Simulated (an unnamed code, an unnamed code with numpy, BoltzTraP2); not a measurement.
# HfO2: band edges, effective masses and transport, part 3 of 4

Wanted: the gap, valleys, effective masses and constant-relaxation-time transport of HfO2.

unnamed code; DFT PBEsol, scalar-relativistic, plane waves, PAW.

So far, gap on the ground-state mesh (eV): step 2 (a first look on a coarse mesh) 4.05; step 3 (relaxing the atoms, k-mesh 6×6×6, smearing width 0.02 eV) 3.98; step 5 (k-mesh 6×6×6, smearing width 0.01 eV, other band count) 3.98.

## 6. Transport from the interpolated bands

The bands are interpolated by star functions and summed on a fine mesh. With rigid bands and one relaxation time τ, the Seebeck coefficient is free of τ and the conductivities scale with it.

This step: DFT PBEsol, scalar-relativistic, plane waves, PAW (unnamed code with numpy post-processing).

This step gave:

```yaml
hole_density_of_states_mass_at_300_k: 3.71 m_e, all valleys
electron_density_of_states_mass_at_300_k: 1.68 m_e, all valleys; rough where light
gap_used: 3.976 eV
```

Rigid bands, constant relaxation time; rows that the mesh does not resolve are left out. Transport, by row, the first 40 of 48 rows:

```
T (K)  doping (cm^-3, + holes)  mu - E_VBM (eV)  S x (uV/K)  S y (uV/K)  S z (uV/K)  sigma/tau x (1/(Ω m s))  sigma/tau y (1/(Ω m s))  sigma/tau z (1/(Ω m s))  kappa_e/tau x (W/(m K s))  kappa_e/tau y (W/(m K s))  kappa_e/tau z (W/(m K s))  S² sigma/tau x (W/(m K² s))  S² sigma/tau y (W/(m K² s))  S² sigma/tau z (W/(m K² s))  R_H, B along z (cm³/C)  Lorenz number (1e-8 V²/K²)  conductivity mass (m_e)  minority/majority carriers  mean S with tau ~ 1/DOS (uV/K)
  300                 -1.00e21            4.156       -71.3       -48.7       -76.7                  2.25e19                  1.59e19                  7.81e18                    1.58e14                    1.08e14                    5.37e13                      1.14e11                      3.76e10                      4.60e10                -0.00596                        2.31                     1.83                    2.70e-71                           -27.4
  300                 -3.00e20            4.061      -123.1      -102.1      -113.8                  6.99e18                  6.19e18                  2.44e18                    4.73e13                    3.76e13                    1.74e13                      1.06e11                      6.46e10                      3.16e10                 -0.0202                        2.18                     1.62                    3.60e-69                             -62
  300                 -1.00e20            4.007      -189.8      -172.8      -174.7                  2.39e18                  2.26e18                  8.98e17                    1.53e13                    1.28e13                    5.62e12                      8.59e10                      6.76e10                      2.74e10                 -0.0613                        2.03                     1.52                    8.80e-68                          -124.4
  300                 -3.00e19            3.965      -280.8      -266.1      -266.7                  7.26e17                  7.02e17                  2.81e17                    4.49e12                    3.82e12                    1.63e12                      5.72e10                      4.97e10                      2.00e10                  -0.206                        1.94                     1.48                    1.50e-66                          -214.4
  300                 -1.00e19            3.933      -371.5      -357.5        -358                  2.43e17                  2.36e17                  9.48e16                    1.48e12                    1.27e12                    5.37e11                      3.36e10                      3.02e10                      1.22e10                  -0.618                        1.91                     1.47                    1.50e-65                          -304.7
  300                 -3.00e18            3.901      -473.9      -460.1      -460.7                  7.31e16                  7.12e16                  2.86e16                    4.43e11                    3.79e11                    1.60e11                      1.64e10                      1.51e10                       6.06e9                   -2.06                        1.89                     1.47                    1.70e-64                          -406.9
  300                 -1.00e18            3.873      -568.1      -554.5        -555                  2.44e16                  2.38e16                  9.53e15                    1.48e11                    1.26e11                    5.33e10                       7.87e9                       7.30e9                       2.94e9                   -6.18                        1.89                     1.47                    1.60e-63                          -501.1
  300                 -1.00e17            3.813      -766.3      -752.8      -753.3                  2.44e15                  2.38e15                  9.54e14                    1.47e10                    1.26e10                     5.33e9                       1.43e9                       1.35e9                       5.41e8                   -61.8                        1.89                     1.47                    1.60e-61                          -699.3
  300                  1.00e17           0.1937       819.4       886.8       869.6                  2.28e14                  1.93e15                  1.30e15                     9.96e8                    1.03e10                     6.91e9                       1.53e8                       1.52e9                       9.80e8                    54.5                        1.75                     2.45                    1.60e-61                           819.9
  300                  1.00e18           0.1341         621       688.4       671.2                  2.28e15                  1.93e16                  1.30e16                     9.96e9                    1.03e11                    6.91e10                       8.77e8                       9.17e9                       5.84e9                    5.45                        1.75                     2.45                    1.60e-63                           621.6
  300                  3.00e18           0.1056       526.5       593.8       576.7                  6.82e15                  5.80e16                  3.89e16                    2.99e10                    3.08e11                    2.07e11                       1.89e9                      2.05e10                      1.29e10                    1.81                        1.75                     2.45                    1.80e-64                           527.2
  300                  1.00e19           0.0742       423.1       490.3       473.3                  2.26e16                  1.94e17                  1.30e17                    9.95e10                    1.02e12                    6.90e11                       4.04e9                      4.66e10                      2.90e10                   0.544                        1.75                     2.44                    1.60e-65                           424.3
  300                  3.00e19           0.0449       329.4       396.3       379.6                  6.68e16                  5.83e17                  3.88e17                    2.98e11                    3.07e12                    2.07e12                       7.25e9                      9.16e10                      5.60e10                   0.181                        1.75                     2.44                    1.70e-66                           332.3
  300                  1.00e20           0.0108       229.3       294.8       279.1                  2.12e17                  1.96e18                  1.29e18                    9.93e11                    1.02e13                    6.86e12                      1.11e10                      1.71e11                      1.01e11                  0.0537                        1.74                     2.44                    1.30e-67                           237.4
  300                  3.00e20          -0.0254         145       204.5       191.9                  5.58e17                  6.01e18                  3.84e18                    2.98e12                    3.05e13                    2.04e13                      1.17e10                      2.52e11                      1.42e11                  0.0174                        1.72                     2.43                    1.10e-68                           165.5
  300                  1.00e21          -0.0825        81.5       106.7       104.1                  1.38e18                  2.05e19                  1.25e19                    1.08e13                    1.08e14                    7.16e13                       9.21e9                      2.33e11                      1.35e11                 0.00458                        1.84                     2.46                    3.60e-70                           103.2
  600                 -1.00e21            4.138        -130      -102.5      -129.9                  2.20e19                  1.47e19                  7.59e18                    2.77e14                    1.90e14                    9.81e13                      3.71e11                      1.55e11                      1.28e11                -0.00597                        2.13                     1.91                    9.40e-36                             -61
  600                 -3.00e20            4.029      -207.8      -175.1      -204.1                  6.81e18                  5.33e18                  2.38e18                    8.53e13                    6.00e13                    3.10e13                      2.94e11                      1.63e11                      9.90e10                 -0.0202                        2.02                     1.75                    2.60e-34                          -125.8
  600                 -1.00e20            3.956      -291.5      -258.9      -284.3                  2.30e18                  1.90e18                  8.18e17                    2.85e13                    2.02e13                    1.05e13                      1.95e11                      1.27e11                      6.61e10                 -0.0609                        1.97                     1.69                    3.20e-33                          -205.7
  600                 -3.00e19            3.888      -390.7      -358.5      -382.2                  6.94e17                  5.84e17                  2.49e17                    8.55e12                    6.08e12                    3.16e12                      1.06e11                      7.51e10                      3.64e10                  -0.204                        1.94                     1.66                    4.00e-32                          -303.8
  600                 -1.00e19            3.829        -484        -452      -475.2                  2.32e17                  1.96e17                  8.35e16                    2.85e12                    2.03e12                    1.05e12                      5.43e10                      4.01e10                      1.89e10                  -0.612                        1.93                     1.65                    3.70e-31                          -396.8
  600                 -3.00e18            3.766      -587.3      -555.3      -578.3                  6.96e16                  5.90e16                  2.51e16                    8.55e11                    6.09e11                    3.16e11                      2.40e10                      1.82e10                       8.39e9                   -2.04                        1.93                     1.65                    4.20e-30                          -499.9
  600                 -1.00e18            3.709      -681.8      -649.8      -672.8                  2.32e16                  1.97e16                  8.37e15                    2.85e11                    2.03e11                    1.05e11                      1.08e10                       8.31e9                       3.79e9                   -6.12                        1.93                     1.65                    3.80e-29                          -594.4
  600                 -1.00e17             3.59      -880.2      -848.2      -871.2                  2.32e15                  1.97e15                  8.37e14                    2.85e10                    2.03e10                    1.05e10                       1.80e9                       1.42e9                       6.35e8                   -61.2                        1.93                     1.65                    3.80e-27                          -792.8
  600                  1.00e17           0.4446       983.6       948.4       952.1                  1.86e14                  1.95e15                  1.26e15                     3.87e9                    1.58e10                    1.16e10                       1.80e8                       1.76e9                       1.14e9                    42.8                        1.53                     2.49                    3.80e-27                           922.9
  600                  1.00e18           0.3255       785.3         750       753.7                  1.86e15                  1.95e16                  1.26e16                    3.87e10                    1.58e11                    1.16e11                       1.14e9                      1.10e10                       7.13e9                    4.28                        1.53                     2.49                    3.80e-29                           724.6
  600                  3.00e18           0.2687       690.8       655.4         659                  5.57e15                  5.86e16                  3.77e16                    1.16e11                    4.74e11                    3.47e11                       2.66e9                      2.52e10                      1.64e10                    1.43                        1.53                     2.49                    4.20e-30                           629.9
  600                  1.00e19           0.2062       587.5       551.6       555.4                  1.85e16                  1.95e17                  1.26e17                    3.87e11                    1.58e12                    1.16e12                       6.40e9                      5.94e10                      3.87e10                   0.428                        1.54                     2.49                    3.80e-31                           526.4
  600                  3.00e19           0.1488       494.2       456.9       460.9                  5.55e16                  5.86e17                  3.76e17                    1.16e12                    4.75e12                    3.48e12                      1.36e10                      1.22e11                      8.00e10                   0.142                        1.54                     2.49                    4.20e-32                           432.3
  600                  1.00e20           0.0843       395.5       353.1       358.1                  1.83e17                  1.95e18                  1.25e18                    3.88e12                    1.59e13                    1.16e13                      2.87e10                      2.44e11                      1.61e11                   0.042                        1.55                     2.49                    3.60e-33                           330.4
  600                  3.00e20           0.0212       314.8       258.4       265.8                  5.41e17                  5.86e18                  3.74e18                    1.17e13                    4.86e13                    3.53e13                      5.36e10                      3.91e11                      2.64e11                  0.0134                        1.57                      2.5                    3.50e-34                           240.1
  600                  1.00e21          -0.0638       254.5       154.2       168.8                  1.82e18                  1.92e19                  1.23e19                    3.87e13                    1.72e14                    1.22e14                      1.18e11                      4.57e11                      3.52e11                 0.00345                        1.66                     2.53                    2.00e-35                           144.2
  900                 -1.00e21            4.108      -170.3      -147.5      -176.8                  2.08e19                  1.35e19                  7.30e18                    3.39e14                    2.37e14                    1.36e14                      6.05e11                      2.94e11                      2.28e11                -0.00606                         1.9                     2.03                    9.80e-24                           -94.8
  900                 -3.00e20            3.979        -261      -230.6      -263.6                  6.49e18                  4.61e18                  2.27e18                    1.07e14                    7.57e13                    4.20e13                      4.42e11                      2.45e11                      1.58e11                 -0.0204                        1.86                      1.9                    1.70e-22                          -174.7
  900                 -1.00e20            3.882      -350.7      -318.4      -351.6                  2.19e18                  1.61e18                  7.71e17                    3.60e13                    2.56e13                    1.42e13                      2.69e11                      1.63e11                      9.53e10                 -0.0613                        1.84                     1.85                    1.80e-21                          -261.1
  900                 -3.00e19            3.784      -452.5      -419.7      -452.6                  6.59e17                  4.91e17                  2.33e17                    1.09e13                    7.72e12                    4.28e12                      1.35e11                      8.65e10                      4.77e10                  -0.204                        1.84                     1.83                    2.10e-20                          -361.7
  900                 -1.00e19            3.698      -546.6      -513.6      -546.5                  2.20e17                  1.65e17                  7.78e16                    3.63e12                    2.58e12                    1.43e12                      6.57e10                      4.34e10                      2.32e10                  -0.614                        1.83                     1.83                    1.90e-19                          -455.5
  900                 -3.00e18            3.604      -650.1      -617.1        -650                  6.60e16                  4.95e16                  2.34e16                    1.09e12                    7.73e11                    4.29e11                      2.79e10                      1.88e10                       9.86e9                   -2.05                        1.83                     1.83                    2.20e-18                          -558.9
  900                 -1.00e18            3.519      -744.8      -711.7      -744.6                  2.20e16                  1.65e16                  7.78e15                    3.63e11                    2.58e11                    1.43e11                      1.22e10                       8.36e9                       4.32e9                   -6.14                        1.83                     1.83                    2.00e-17                          -653.5
  900                 -1.00e17             3.34      -943.2      -910.1        -943                  2.20e15                  1.65e15                  7.78e14                    3.63e10                    2.58e10                    1.43e10                       1.96e9                       1.37e9                       6.92e8                   -61.4                        1.83                     1.83                    2.00e-15                          -851.9
```

Mean of the diagonal. Seebeck coefficient against p-type doping:

```
p-type doping (cm^-3)  300 K (μV/K)  600 K (μV/K)  900 K (μV/K)
               1.0e17           859           961          1022
               1.0e18           660           763           824
               3.0e18           566           668           730
               1.0e19           462           565           626
               3.0e19           368           471           531
               1.0e20           268           369           428
               3.0e20           180           280           335
               1.0e21          97.4           192           234
```

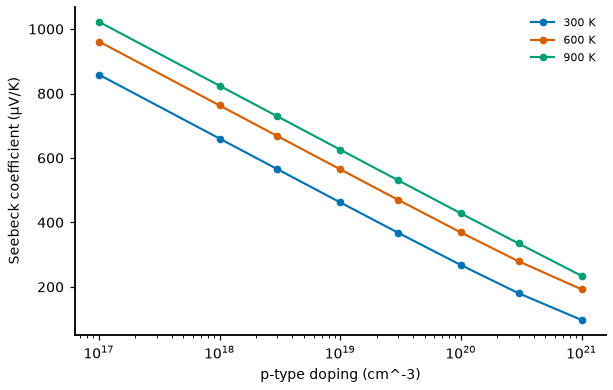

Seebeck coefficient against p-type doping.

The density of states has structure finer than the step of the table below, so its rows give means over 0.5 eV, whole bins alone (the curve runs from -1.5 to 5.46 eV). Peaks (eV: height): -1.22: 12.6, -1.06: 15.4, -0.86: 14.4, -0.62: 12.8, 4.70: 6.85, 5.10: 9.62.

Table of density of states by energy, zero at the valence-band maximum; means over each step:

```
energy (eV)  density of states (states/eV/cell)
       -1.0                                12.9
       -0.5                                7.90
        0.0                                1.08
        0.5                                   0
        1.0                                   0
        1.5                                   0
        2.0                                   0
        2.5                                   0
        3.0                                   0
        3.5                                   0
        4.0                               0.582
        4.5                                4.54
        5.0                                6.77
```

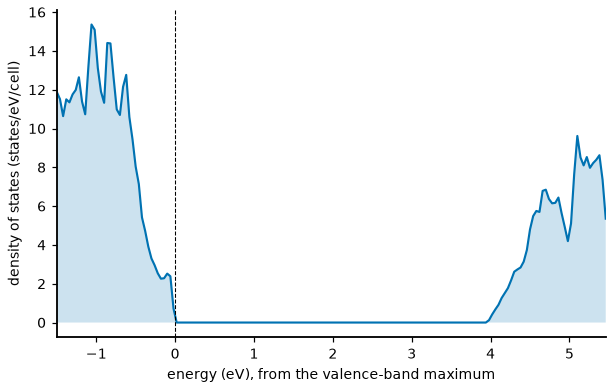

Density of states against energy.

Settings: bands on 10×8×8 points, 1204 star functions (5 a point), sums on 48×48×48; no shift of the gap.

The thermal density-of-states mass of electrons, 1.7 mₑ, agrees with 1.6 mₑ from the curvature and the valley count.

Measured cost of this study's runs, whether or not they are used above (unnamed code, PBEsol, HfO2, 12 atoms, cutoff 420 eV), all on 4 threads of Arm Neoverse V2, shared host:

| run | k-mesh | dense mesh | wall time |
| --- | --- | --- | --- |
| SCF | 4×4×4 | – | 7 s |
| relaxation of atoms | 6×6×6 | – | 2.1 min |
| SCF, dense-mesh levels and bands, from a saved state | 6×6×6 | 10×8×8 | 57 s |
| SCF and states at listed k-points, from a saved state | 6×6×6 | – | 41 s |

Each time is that of one step. Some steps read the files of earlier runs, which need not all be listed here.

(Part 3 of 4 ends here.)

[Launcher and loader lines and one remark on files are left out of these logs.]

[Logs are printed without paths, hosts, clocks, repeated set-up lines and the standing remarks that a program may print on its own settings, such as how far it seeks lower states.]

[Hosts, paths, dates, database ids (printed as entryN), source tags and the programs' standing remarks are cut or masked in the printed files.]
